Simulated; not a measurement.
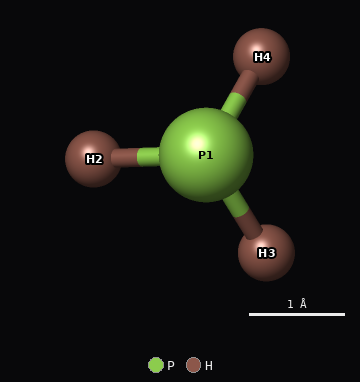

Fig. 1: The structure as given in the input (ball-and-stick view, seen at a tilt; atoms are numbered from 1 in the order of the input). Bond lengths as drawn: H–P 1.42 Å.

## Geometry relaxation of PH3

- system: PH3
- method: RKS PBE0-D4/def2-TZVP

Figures and captions count atoms from 1; the log counts them from 0 in places.

Input
```yaml
crystal:
  periodic: [false, false, false]
  atoms:
    - {symbol: P, position_ang: [0.239792, 0.196132, -1.737865]}
    - {symbol: H, position_ang: [0.484522, 0.984114, -2.892984]}
    - {symbol: H, position_ang: [-0.853345, -0.490766, -2.325570]}
    - {symbol: H, position_ang: [1.178248, -0.801326, -2.107326]}
basis:
  gaussian: {orbitals: def2-TZVP}
hamiltonian: {xc: pbe0, dispersion: d4}
relax: {f_tol: 0.005, max_steps: 200}
```

Machine: 4 threads of Arm Neoverse V1, 23 GiB of memory available, shared host.

Launch command:
```bash
dft run in.yaml --threads 4 --pin off --events-out ev --progress --plain --max-ram 9574MiB
```

What the program printed
```
Functional definition: PBE0
  name "PBE0"
  cite "Adamo & Barone, J. Chem. Phys. 110, 6158 (1999) doi:10.1063/1.478522"
  cite "Perdew, Burke & Ernzerhof, Phys. Rev. Lett. 77, 3865 (1996) doi:10.1103/PhysRevLett.77.3865"
  parent pbe
  parameter a = 0.25
  parameter kappa = 0.804
  parameter beta = 0.06672455060314922
  exchange = (1 - a)*pbe_x(kappa = kappa, mu = beta*pi^2/3) + a*exact_x
  correlation = pbe_c(beta = beta)
414 factors; their error is unknown
mean field evaluation 1: about -9333.5462 eV, gradient 1.1e1 eV
mean field evaluation 2: about -9333.7804 eV, gradient 8.0e0 eV
mean field evaluation 4: about -9333.9330 eV, gradient 2.2e-1 eV
mean field evaluation 8: about -9333.9413 eV, gradient 9.3e-4 eV
mean field -9333.94126112 eV, -343.0160145736 hartree, gradient 4.8e-5 eV, S^2 0.000000; 0 other end points of the search recorded, 0 dependent functions left out
the calculation of the forces begins
reference -9333.94128351 eV, -343.0160153964 hartree; 9, 9 occupied and 46, 46 virtual orbitals, 414 factors
relax step   1: F+E_penalty+E_count = -9333.96511295 eV  Δ(F+E_penalty+E_count) = +0.000e0 eV  max|allowed force component| = 9.107e-2 eV/Å  Δτ_max = 0.0000 Å  (20 SCF iters, accepted)
these checks for a lower state are left out or cut short: starts, cluster_reference, orbital_swaps, neighbouring_geometries, increment
414 factors; their error is unknown
mean field evaluation 16: about -9333.9418 eV, gradient 1.5e-5 eV
mean field -9333.94176515 eV, -343.0160330962 hartree, gradient 1.9e-5 eV, S^2 0.000000; 0 other end points of the search recorded, 0 dependent functions left out
the calculation of the forces begins
reference -9333.94178755 eV, -343.0160339194 hartree; 9, 9 occupied and 46, 46 virtual orbitals, 414 factors
relax step   2: F+E_penalty+E_count = -9333.96562839 eV  Δ(F+E_penalty+E_count) = -5.154e-4 eV  max|allowed force component| = 1.344e-2 eV/Å  Δτ_max = 0.0081 Å  (24 SCF iters, accepted)
these checks for a lower state are left out or cut short: starts, cluster_reference, orbital_swaps, neighbouring_geometries, increment
414 factors; their error is unknown
mean field -9333.94179673 eV, -343.0160342568 hartree, gradient 6.5e-5 eV, S^2 0.000000; 0 other end points of the search recorded, 0 dependent functions left out
the calculation of the forces begins
reference -9333.94181913 eV, -343.0160350801 hartree; 9, 9 occupied and 46, 46 virtual orbitals, 414 factors
relax step   3: F+E_penalty+E_count = -9333.96565902 eV  Δ(F+E_penalty+E_count) = -3.062e-5 eV  max|allowed force component| = 2.859e-3 eV/Å  Δτ_max = 0.0017 Å  (15 SCF iters, accepted)
414 factors; their error is unknown
mean field evaluation 32: about -9333.9418 eV, gradient 7.7e-3 eV
```

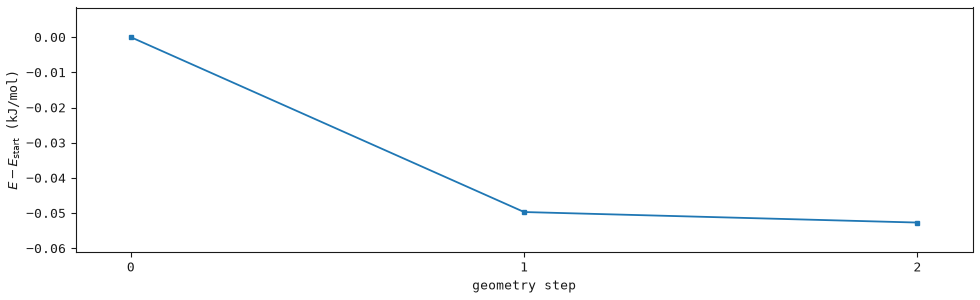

Fig. 2: Progress of the relaxation, step by step (the first geometry is step 0 here and step 1 in the log). After 2 geometry steps the energy has fallen by 0.05 kJ/mol. The largest force component goes from 0.091 to 0.0029 eV/Å. The largest moves after the best rigid fit, 0.007 Å, are those of P1 and H2. By element the largest moves are P 0.007 Å, H 0.006 Å. (Atoms are counted from 1 in the order of the input.)

```
mean field -9333.94179673 eV, -343.0160342568 hartree, gradient 6.5e-5 eV, S^2 0.000000; 1 other end points of the search recorded, 0 dependent functions left out
the calculation of the forces begins
reference -9333.94181913 eV, -343.0160350801 hartree; 9, 9 occupied and 46, 46 virtual orbitals, 414 factors
Total energy: -9333.96568142 eV, -343.0169120029 hartree
Atom 0 at     0.239495     0.198343    -1.731650 Å, force     0.000111     0.002859     0.002836 eV/Å
Atom 1 at     0.483472     0.977784    -2.892920 Å, force     0.000183     0.000642    -0.000882 eV/Å
Atom 2 at    -0.849819    -0.489096    -2.328437 Å, force    -0.002515    -0.001371    -0.001230 eV/Å
Atom 3 at     1.176069    -0.798877    -2.110739 Å, force     0.002221    -0.002129    -0.000724 eV/Å
Dipole moment:     0.005702    -0.056618    -0.133625 e Å
```

Trajectory as extended XYZ (Å, eV, eV/Å), 3 frames, from step=1 to step=3
```
4
Properties=species:S:1:pos:R:3:forces:R:3 step=1 energy=-9333.96511
P     0.2398    0.1961   -1.7379   -0.0020   0.0497   0.0911
H     0.4845    0.9841   -2.8930   -0.0037  -0.0342  -0.0183
H    -0.8533   -0.4908   -2.3256    0.0011  -0.0072  -0.0368
H     1.1782   -0.8013   -2.1073    0.0047  -0.0083  -0.0360
4
Properties=species:S:1:pos:R:3:forces:R:3 step=2 energy=-9333.96563
P     0.2394    0.1983   -1.7307    0.0013   0.0104   0.0005
H     0.4832    0.9761   -2.8928    0.0022   0.0117  -0.0020
H    -0.8489   -0.4883   -2.3290   -0.0134  -0.0093  -0.0004
H     1.1756   -0.7979   -2.1114    0.0100  -0.0128   0.0019
4
Properties=species:S:1:pos:R:3:forces:R:3 step=3 energy=-9333.96566
P     0.2395    0.1983   -1.7316    0.0001   0.0029   0.0028
H     0.4835    0.9778   -2.8929    0.0002   0.0006  -0.0009
H    -0.8498   -0.4891   -2.3284   -0.0025  -0.0014  -0.0012
H     1.1761   -0.7989   -2.1107    0.0022  -0.0021  -0.0007
```

Summary

```json
{"quantity": "outcome", "value": "converged"}
{"quantity": "total energy", "value": "−9333.9657 eV"}
{"quantity": "mean-field energy", "value": "−9333.9418 eV"}
{"quantity": "dispersion energy", "value": "−0.0239 eV"}
{"quantity": "SCF solution under orbital rotations", "value": "stable"}
{"quantity": "largest force (length of the vector) at the end", "value": "0.004 eV/Å"}
{"quantity": "dipole moment", "value": "0.70 D"}
{"quantity": "wall time", "value": "0.8 s (CPU time 2.4 s)"}
{"quantity": "peak memory", "value": "0.44 GiB"}
```
